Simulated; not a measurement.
# Run report: C3HSi3, geometry relaxation (part 1 of 3)

C3HSi3 (slab, 7 atoms in the cell), computed with DFT PBE, scalar-relativistic, plane waves, PAW, PAW set soft_1, spin-polarised.

The structure derives from an entry of the Crystallography Open Database. The input holds or restrains some coordinates. Forces given for the steps count only the free coordinates.

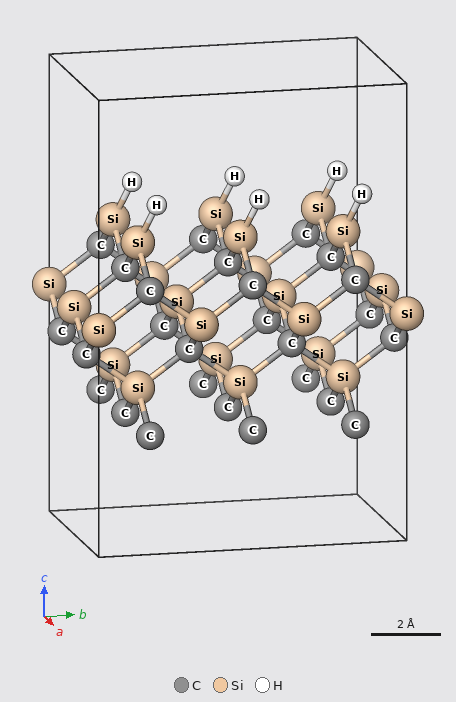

The starting structure (ball-and-stick view of the 2 × 3 repeat of the cell, with the vacuum cut short, seen slightly off an axis). An atom can appear more than once, as a periodic image.

Input file
```yaml
crystal:
  lattice:
    - [3.0967389913, 0.0, 0.0]
    - [0.0, 3.0967389913, 0.0]
    - [0.0, 0.0, 20.9699134748]
  atoms:
    - { symbol: C, position: [0.0, 0.5, 0.1907494757] }
    - { symbol: Si, position: [0.5, 0.5, 0.242960591] }
    - { symbol: C, position: [0.5, 0.0, 0.2951717063] }
    - { symbol: Si, position: [0.0, 0.0, 0.3461922366] }
    - { symbol: C, position: [0.0, 0.5, 0.3986724473] }
    - { symbol: Si, position: [0.5, 0.5, 0.4515952575] }
    - { symbol: H, position: [0.75, 0.625, 0.5127821541], spin: 1.0 }
basis:
  ecutwfc: 420
kpoints:
  mp_grid: { grid: [9, 9, 1] }
hamiltonian:
  xc: pbe
  pseudopotentials: { kind: paw, paw: { folder: soft_1 } }
scf:
  occupations: { method: gaussian, width: 0.05 }
output:
  forces: true
  eigenvalues: true
  populations: true
  write_density: true
  write_potential: true
  elf: true
  volumetric_format: npy
magnetization:
  spin_polarized: true
relax:
  adjacent_minimum: "off"
  f_tol: 0.025
  max_steps: 16
  constraints: [{ sites: [0, 1, 2, 3, 4, 5] }, { sites: [6], fix: xy }]
efield:
  axis: 3
  dipole_correction: true
  ramp_width: 0.04
```

Machine: 1 thread of Arm Neoverse V2, 24 GiB of memory available, shared host.

Launched with:
```bash
dft run input.yaml --threads 1 --pin off --max-ram 3072MiB --backend cpu --events-out ev --progress --plain --runs-dir out
```

Log
```
Engine: dft, aarch64-unknown-linux-gnu
Pseudopotentials: kind: paw
Pseudopotential: C, paw, valence charge 4, recommended cutoff 420 eV (normal), [file]
Pseudopotential: Si, paw, valence charge 4, recommended cutoff 420 eV (normal), [file]
Pseudopotential: H, paw, valence charge 1, recommended cutoff 420 eV (normal), [file]
Functional definition: PBE
  parameter kappa = 0.804
  parameter beta = 0.06672455060314922
  exchange = pbe_x(kappa = kappa, mu = beta*pi^2/3)
  correlation = pbe_c(beta = beta)
Crystal: 7 atoms, lattice volume = 201.097 Å³
Basis set: ecut = 420 eV, 3975 PW (Γ), exchange–correlation on 48×48×288 points (8 copies of the dense FFT grid, shifted against one another)
Bands: 20, of which v1, the nominal top of the filled ones, is band 13 counted from 1 (12 counted from 0)
Symmetry: 1 space group operations
k-points: 41 of 81 (time reversal used)
Non-local potential: C, projectors of the file, l = 0: 2, l = 1: 2, l = 2: 1
Non-local potential: Si, projectors of the file, l = 0: 2, l = 1: 2, l = 2: 1
Non-local potential: H, projectors of the file, l = 0: 2, l = 1: 1
PAW form: soft (Blöchl's): semilocal exchange-correlation on the pseudo side does not see the compensation charge
PAW one-centre angular grid: C, 110 points (default); XC on 64 Gauss nodes
PAW one-centre angular grid: Si, 110 points (default); XC on 64 Gauss nodes
PAW one-centre angular grid: H, 110 points (default); XC on 64 Gauss nodes
Initial density: superposition of atomic densities (neutral atoms: chi_scale 0, normalization atom)
Starting moments: Σ|m| = 1 μB on 1 of 7 sites
Initial wavefunctions: pseudopotential atomic-orbital guess
Functional: x = pbe(κ = 0.804, μ = 0.2195149727645171), c = pbe(β = 0.06672455060314922)
SCF iter   1: F=—  HF=-2676.048588 eV  |F-HF|=—  |Δ(HF+E_count)|=         —  Δρ=4.30e-2 (↑4.22e-2 ↓4.30e-2)  dr2=4.06e1  dr2_m=2.17e-1  M=0.043 μB ∫|m|=0.382 μB  β_m=0.30  ethr=3.10e-3  p=0.000 e·Å  D=6.22e-7 V/Å  ΔV_dip=-0.00 eV  dr2_dipole=1.22e1  V_vac-E_F(+/−)=8.04/8.04 eV  ⟨swp⟩=9.7  Hψ=12901  notcnv=0  defer=22
efield: sawtooth ramp at fractional position 0.8318 (placed from the atoms, in the widest stretch of the axis that holds none; the zero of the levels goes with the place), width 0.0400; the density the first Hamiltonian is built on has a dipole p = 0.000 e·Å; the dipole correction subtracts the counter field D = 6.22e-7 V/Å, which shifts the + side's vacuum level by -0.00 eV against the − side's; the planar-averaged density in the ramp window peaks in size at 1.7e-6 e/Å³
preconditioner: auto → LDOS  [metal: Δε(μ)=0.044 eV  Ē_g=11.458 eV  σ=0.050 eV  W_gap=0.46  n_scr=12 (ndim 8)  ℏωp=13.1 eV  f_vac=0.532  D(μ)=1.54/eV (n_scr^D=6)]
spin=Collinear: LDOS preconditioning applied to the charge; magnetization (m = ρ↑ − ρ↓) channel mixes plain (no charge-response kernel on spin).
SCF iter   2: F=—  HF=-2672.273396 eV  |F-HF|=—  |Δ(HF+E_count)|=    3.78e0  Δρ=2.46e-2 (↑2.13e-2 ↓2.46e-2)  dr2=1.03e1  dr2_m=1.51e-1  M=0.019 μB ∫|m|=0.289 μB  β_m=0.30  ethr=3.10e-3  p=0.153 e·Å  D=1.38e-1 V/Å  ΔV_dip=-2.88 eV  dr2_dipole=2.56e0  V_vac-E_F(+/−)=5.43/8.31 eV  ⟨swp⟩=3.5  Hψ=4163  notcnv=0  defer=224  κ⁻¹=1.0e0(r=1)
preconditioner: auto → none  [insulator: Δε(μ)=0.064 eV  Ē_g=10.801 eV  σ=0.050 eV  W_gap=0.58  n_scr=12 (ndim 8)  ℏωp=13.1 eV  f_vac=0.538  D(μ)=1.08/eV (n_scr^D=6)  ε∞_Penn≈2.5]
SCF iter   3: F=—  HF=-2671.892741 eV  |F-HF|=—  |Δ(HF+E_count)|=   3.81e-1  Δρ=1.86e-2 (↑1.42e-2 ↓1.86e-2)  dr2=2.21e1  dr2_m=9.55e-2  M=0.122 μB ∫|m|=0.190 μB  β_m=0.30  ethr=3.10e-3  p=0.286 e·Å  D=2.57e-1 V/Å  ΔV_dip=-5.39 eV  dr2_dipole=1.08e1  V_vac-E_F(+/−)=2.59/7.98 eV  ⟨swp⟩=5.0  Hψ=4799  notcnv=0  defer=189  κ⁻¹=3.0e-2(r=2)
SCF iter   4: F=—  HF=-2671.421646 eV  |F-HF|=—  |Δ(HF+E_count)|=   4.71e-1  Δρ=1.09e-2 (↑9.13e-3 ↓1.09e-2)  dr2=2.41e0  dr2_m=5.38e-2  M=0.020 μB ∫|m|=0.159 μB  β_m=0.30  ethr=3.10e-3  p=0.140 e·Å  D=1.26e-1 V/Å  ΔV_dip=-2.64 eV  dr2_dipole=8.73e-1  V_vac-E_F(+/−)=4.76/7.41 eV  ⟨swp⟩=3.2  Hψ=2833  notcnv=0  defer=209  κ⁻¹=4.7e-3(r=3)
SCF iter   5: F=—  HF=-2671.362639 eV  |F-HF|=—  |Δ(HF+E_count)|=   5.90e-2  Δρ=6.46e-3 (↑5.96e-3 ↓6.46e-3)  dr2=1.85e-1  dr2_m=3.32e-2  M=-0.006 μB ∫|m|=0.139 μB  β_m=0.30  ethr=3.10e-3  p=0.159 e·Å  D=1.43e-1 V/Å  ΔV_dip=-2.99 eV  dr2_dipole=3.91e-3  V_vac-E_F(+/−)=4.61/7.61 eV  ⟨swp⟩=2.3  Hψ=2414  notcnv=0  defer=203  κ⁻¹=2.2e-3(r=4)
SCF iter   6: F=—  HF=-2671.365923 eV  |F-HF|=—  |Δ(HF+E_count)|=   3.28e-3  Δρ=4.50e-3 (↑4.11e-3 ↓4.50e-3)  dr2=3.88e-2  dr2_m=2.02e-2  M=-0.012 μB ∫|m|=0.120 μB  β_m=0.30  ethr=7.42e-4  p=0.164 e·Å  D=1.47e-1 V/Å  ΔV_dip=-3.09 eV  dr2_dipole=4.19e-3  V_vac-E_F(+/−)=4.32/7.41 eV  ⟨swp⟩=3.3  Hψ=2485  notcnv=0  defer=221  κ⁻¹=1.7e-4(r=5)
SCF iter   7: F=—  HF=-2671.380674 eV  |F-HF|=—  |Δ(HF+E_count)|=   1.48e-2  Δρ=2.78e-3 (↑2.78e-3 ↓2.63e-3)  dr2=3.69e-3  dr2_m=1.24e-2  M=-0.018 μB ∫|m|=0.107 μB  β_m=0.30  ethr=1.55e-4  p=0.171 e·Å  D=1.54e-1 V/Å  ΔV_dip=-3.23 eV  dr2_dipole=6.12e-4  V_vac-E_F(+/−)=4.19/7.42 eV  ⟨swp⟩=2.9  Hψ=2987  notcnv=0  defer=213  κ⁻¹=1.7e-5(r=6)
SCF iter   8: F=—  HF=-2671.390155 eV  |F-HF|=—  |Δ(HF+E_count)|=   9.48e-3  Δρ=2.08e-3 (↑2.08e-3 ↓2.02e-3)  dr2=5.03e-4  dr2_m=7.62e-3  M=-0.025 μB ∫|m|=0.098 μB  β_m=0.30  ethr=1.48e-5  p=0.175 e·Å  D=1.58e-1 V/Å  ΔV_dip=-3.30 eV  dr2_dipole=5.02e-5  V_vac-E_F(+/−)=4.14/7.44 eV  ⟨swp⟩=2.4  Hψ=2825  notcnv=0  defer=211
Mixer restart at iter 8: flushing history
spin-set hold released at iteration 8 (site moments contracting): the magnetisation degrees of freedom join the quasi-Newton model from the next iteration; the mixer history was flushed
SCF iter   9: F=—  HF=-2671.395870 eV  |F-HF|=—  |Δ(HF+E_count)|=   5.72e-3  Δρ=1.63e-3 (↑1.63e-3 ↓1.62e-3)  dr2=5.90e-3  dr2_m=4.69e-3  M=-0.029 μB ∫|m|=0.095 μB  β_m=0.30  ethr=2.01e-6  p=0.178 e·Å  D=1.60e-1 V/Å  ΔV_dip=-3.36 eV  dr2_dipole=2.72e-3  V_vac-E_F(+/−)=4.10/7.46 eV  ⟨swp⟩=2.4  Hψ=2650  notcnv=0  defer=211  κ⁻¹=1.0e0(r=1)
density mixer auto → broyden: no gap read (density of states about μ 1.10 of a free-electron gas's, 12 screened modes)
SCF iter  10: F=—  HF=-2671.397060 eV  |F-HF|=—  |Δ(HF+E_count)|=   1.19e-3  Δρ=1.57e-3 (↑1.57e-3 ↓1.52e-3)  dr2=6.69e-3  dr2_m=4.28e-3  M=-0.037 μB ∫|m|=0.094 μB  β_m=0.62  ethr=2.01e-6  p=0.172 e·Å  D=1.55e-1 V/Å  ΔV_dip=-3.24 eV  dr2_dipole=3.11e-3  V_vac-E_F(+/−)=4.20/7.44 eV  ⟨swp⟩=2.4  Hψ=2322  notcnv=0  defer=211  κ⁻¹=1.0e-2(r=2)
SCF iter  11: F=—  HF=-2671.404976 eV  |F-HF|=—  |Δ(HF+E_count)|=   7.92e-3  Δρ=6.83e-4 (↑4.68e-4 ↓6.83e-4)  dr2=1.16e-3  dr2_m=5.88e-4  M=-0.074 μB ∫|m|=0.101 μB  β_m=1.05  ethr=2.01e-6  p=0.174 e·Å  D=1.57e-1 V/Å  ΔV_dip=-3.29 eV  dr2_dipole=3.01e-4  V_vac-E_F(+/−)=4.15/7.44 eV  ⟨swp⟩=3.2  Hψ=3519  notcnv=0  defer=211  κ⁻¹=4.8e-3(r=3)
SCF iter  12: F=—  HF=-2671.406272 eV  |F-HF|=—  |Δ(HF+E_count)|=   1.30e-3  Δρ=7.43e-4 (↑6.13e-4 ↓7.43e-4)  dr2=2.37e-4  dr2_m=8.41e-4  M=-0.108 μB ∫|m|=0.137 μB  β_m=1.20  ethr=2.01e-6  p=0.175 e·Å  D=1.57e-1 V/Å  ΔV_dip=-3.30 eV  dr2_dipole=9.48e-5  V_vac-E_F(+/−)=4.15/7.45 eV  ⟨swp⟩=2.0  Hψ=2465  notcnv=0  defer=210  κ⁻¹=9.0e-4(r=3)
SCF iter  13: F=—  HF=-2671.411553 eV  |F-HF|=—  |Δ(HF+E_count)|=   5.28e-3  Δρ=1.39e-3 (↑1.39e-3 ↓1.20e-3)  dr2=8.09e-3  dr2_m=2.93e-3  M=-0.201 μB ∫|m|=0.292 μB  β_m=0.35  ethr=9.48e-7  p=0.175 e·Å  D=1.58e-1 V/Å  ΔV_dip=-3.30 eV  dr2_dipole=3.04e-3  V_vac-E_F(+/−)=4.09/7.40 eV  ⟨swp⟩=3.2  Hψ=3716  notcnv=0  defer=210
Mixer restart at iter 13: flushing history
SCF iter  14: F=—  HF=-2671.431607 eV  |F-HF|=—  |Δ(HF+E_count)|=   2.01e-2  Δρ=2.45e-3 (↑1.25e-3 ↓2.45e-3)  dr2=3.40e-1  dr2_m=1.68e-3  M=-0.191 μB ∫|m|=0.299 μB  β_m=0.38  ethr=9.48e-7  p=0.150 e·Å  D=1.35e-1 V/Å  ΔV_dip=-2.84 eV  dr2_dipole=1.56e-1  V_vac-E_F(+/−)=4.45/7.28 eV  ⟨swp⟩=4.2  Hψ=4765  notcnv=0  defer=210  κ⁻¹=1.0e0(r=1)
SCF iter  15: F=—  HF=-2671.414476 eV  |F-HF|=—  |Δ(HF+E_count)|=   1.71e-2  Δρ=1.35e-3 (↑1.24e-3 ↓1.35e-3)  dr2=1.97e-4  dr2_m=3.06e-3  M=-0.231 μB ∫|m|=0.323 μB  β_m=0.46  ethr=9.48e-7  p=0.173 e·Å  D=1.56e-1 V/Å  ΔV_dip=-3.26 eV  dr2_dipole=1.30e-6  V_vac-E_F(+/−)=4.10/7.36 eV  ⟨swp⟩=4.0  Hψ=4526  notcnv=0  defer=212  κ⁻¹=4.3e-4(r=2)
SCF iter  16: F=—  HF=-2671.416849 eV  |F-HF|=—  |Δ(HF+E_count)|=   2.37e-3  Δρ=1.52e-3 (↑1.52e-3 ↓1.48e-3)  dr2=4.40e-4  dr2_m=4.11e-3  M=-0.267 μB ∫|m|=0.360 μB  β_m=0.99  ethr=7.87e-7  p=0.173 e·Å  D=1.55e-1 V/Å  ΔV_dip=-3.26 eV  dr2_dipole=2.00e-4  V_vac-E_F(+/−)=4.10/7.35 eV  ⟨swp⟩=2.1  Hψ=2750  notcnv=0  defer=205  κ⁻¹=2.0e-2(r=2)
SCF iter  17: F=—  HF=-2671.428462 eV  |F-HF|=—  |Δ(HF+E_count)|=   1.16e-2  Δρ=2.17e-3 (↑2.17e-3 ↓1.53e-3)  dr2=5.52e-3  dr2_m=5.95e-3  M=-0.369 μB ∫|m|=0.472 μB  β_m=1.20  ethr=7.87e-7  p=0.169 e·Å  D=1.52e-1 V/Å  ΔV_dip=-3.19 eV  dr2_dipole=7.44e-4  V_vac-E_F(+/−)=4.11/7.30 eV  ⟨swp⟩=3.7  Hψ=4008  notcnv=0  defer=205  κ⁻¹=1.4e-3(r=3)
SCF iter  18: F=—  HF=-2671.441863 eV  |F-HF|=—  |Δ(HF+E_count)|=   1.34e-2  Δρ=2.77e-3 (↑2.77e-3 ↓1.88e-3)  dr2=1.22e-2  dr2_m=8.56e-3  M=-0.509 μB ∫|m|=0.602 μB  β_m=1.20  ethr=7.87e-7  p=0.164 e·Å  D=1.48e-1 V/Å  ΔV_dip=-3.10 eV  dr2_dipole=3.15e-3  V_vac-E_F(+/−)=4.10/7.20 eV  ⟨swp⟩=3.2  Hψ=3594  notcnv=0  defer=207  κ⁻¹=1.2e-3(r=3)
SCF iter  19: F=—  HF=-2671.464635 eV  |F-HF|=—  |Δ(HF+E_count)|=   2.28e-2  Δρ=2.50e-3 (↑1.78e-3 ↓2.50e-3)  dr2=3.13e-2  dr2_m=3.69e-3  M=-0.639 μB ∫|m|=0.770 μB  β_m=1.08  ethr=7.87e-7  p=0.143 e·Å  D=1.29e-1 V/Å  ΔV_dip=-2.70 eV  dr2_dipole=4.58e-3  V_vac-E_F(+/−)=4.19/6.89 eV  ⟨swp⟩=4.7  Hψ=5276  notcnv=0  defer=212
Mixer restart at iter 19: flushing history
SCF iter  20: F=—  HF=-2671.512453 eV  |F-HF|=—  |Δ(HF+E_count)|=   4.78e-2  Δρ=4.07e-3 (↑4.07e-3 ↓1.66e-3)  dr2=9.23e-1  dr2_m=3.89e-3  M=-0.732 μB ∫|m|=0.902 μB  β_m=1.16  ethr=7.87e-7  p=0.173 e·Å  D=1.56e-1 V/Å  ΔV_dip=-3.27 eV  dr2_dipole=4.48e-1  V_vac-E_F(+/−)=3.76/7.03 eV  ⟨swp⟩=4.9  Hψ=5698  notcnv=0  defer=216  κ⁻¹=1.0e0(r=1)
SCF iter  21: F=—  HF=-2671.469900 eV  |F-HF|=—  |Δ(HF+E_count)|=   4.26e-2  Δρ=1.10e-3 (↑9.63e-4 ↓1.10e-3)  dr2=7.94e-3  dr2_m=3.10e-4  M=-0.690 μB ∫|m|=0.795 μB  β_m=1.20  ethr=7.87e-7  p=0.144 e·Å  D=1.29e-1 V/Å  ΔV_dip=-2.71 eV  dr2_dipole=1.38e-3  V_vac-E_F(+/−)=4.07/6.79 eV  ⟨swp⟩=4.1  Hψ=4901  notcnv=0  defer=219  κ⁻¹=2.1e-3(r=2)
SCF iter  22: F=—  HF=-2671.470204 eV  |F-HF|=—  |Δ(HF+E_count)|=   3.04e-4  Δρ=4.88e-4 (↑4.81e-4 ↓4.88e-4)  dr2=2.16e-3  dr2_m=1.18e-5  M=-0.701 μB ∫|m|=0.797 μB  β_m=1.20  ethr=7.87e-7  p=0.140 e·Å  D=1.26e-1 V/Å  ΔV_dip=-2.63 eV  dr2_dipole=4.02e-6  V_vac-E_F(+/−)=4.11/6.74 eV  ⟨swp⟩=3.3  Hψ=3739  notcnv=0  defer=213  κ⁻¹=1.5e-3(r=3)
SCF iter  23: F=—  HF=-2671.470328 eV  |F-HF|=—  |Δ(HF+E_count)|=   1.24e-4  Δρ=2.54e-4 (↑2.54e-4 ↓1.77e-4)  dr2=1.21e-3  dr2_m=2.86e-5  M=-0.697 μB ∫|m|=0.794 μB  β_m=1.20  ethr=7.87e-7  p=0.138 e·Å  D=1.24e-1 V/Å  ΔV_dip=-2.61 eV  dr2_dipole=4.73e-4  V_vac-E_F(+/−)=4.09/6.70 eV  ⟨swp⟩=3.2  Hψ=2985  notcnv=0  defer=213  κ⁻¹=2.3e-4(r=4)
SCF iter  24: F=—  HF=-2671.470450 eV  |F-HF|=—  |Δ(HF+E_count)|=   1.22e-4  Δρ=9.04e-5 (↑9.04e-5 ↓7.65e-5)  dr2=5.56e-5  dr2_m=2.42e-6  M=-0.698 μB ∫|m|=0.796 μB  β_m=1.20  ethr=7.87e-7  p=0.139 e·Å  D=1.25e-1 V/Å  ΔV_dip=-2.63 eV  dr2_dipole=1.84e-5  V_vac-E_F(+/−)=4.09/6.71 eV  ⟨swp⟩=2.2  Hψ=2309  notcnv=0  defer=213  κ⁻¹=1.4e-5(r=5)
SCF iter  25: F=—  HF=-2671.470528 eV  |F-HF|=—  |Δ(HF+E_count)|=   7.81e-5  Δρ=4.70e-5 (↑4.70e-5 ↓3.38e-5)  dr2=2.46e-5  dr2_m=5.30e-7  M=-0.698 μB ∫|m|=0.797 μB  β_m=1.20  ethr=2.22e-7  p=0.140 e·Å  D=1.26e-1 V/Å  ΔV_dip=-2.64 eV  dr2_dipole=7.40e-6  V_vac-E_F(+/−)=4.08/6.72 eV  ⟨swp⟩=2.1  Hψ=2320  notcnv=0  defer=213  κ⁻¹=1.3e-6(r=6)
SCF iter  26: F=-2671.470553 eV  HF=-2671.470551 eV  |F-HF|=2.82e-6  |Δ(HF+E_count)|=   2.26e-5  Δρ=1.27e-5 (↑1.27e-5 ↓1.10e-5)  dr2=5.26e-7  dr2_m=4.97e-8  M=-0.698 μB ∫|m|=0.796 μB  ethr=6.25e-8  p=0.140 e·Å  D=1.26e-1 V/Å  ΔV_dip=-2.64 eV  dr2_dipole=5.96e-10  V_vac-E_F(+/−)=4.09/6.72 eV  ⟨swp⟩=25.3  Hψ=20432  notcnv=0
at 4 of the mixer's solves, the last at iteration 18, it left a direction of its history that read negative out of its fit and stepped the other way along it
SCF 1 converged in 26 iterations: F = -2671.470553 eV  dr2 = 5.26e-7
  greatest PAW one-centre occupation: 0.718 electrons in one spin orbital (limit 2), on the C atom at site 0 (counted from 0), in its partial waves of l = 0
relax step   1: F+E_penalty+E_count = -2671.47055342 eV  Δ(F+E_penalty+E_count) = +0.000e0 eV  max|allowed force component| = 1.107e-1 eV/Å  Δτ_max = 0.0000 Å  (26 SCF iters, dr2 threshold 1.56e-5 eV, accepted)
Initial density: handed on by an earlier stage of this run
Starting moments: Σ|m| = 1 μB on 1 of 7 sites; this step starts from the density that it was given
Initial wavefunctions: those handed on with the density
iter 1 solved again at ethr=5.53e-7 eV; its pass at ethr=3.10e-3 eV (dr2=1.38e-4 eV) is discarded
```

Run time: the PBE relaxation behind this (7 atoms in its input) needed 3.2 min on one thread of Arm Neoverse V2. The machine was shared, and the program was a development build.
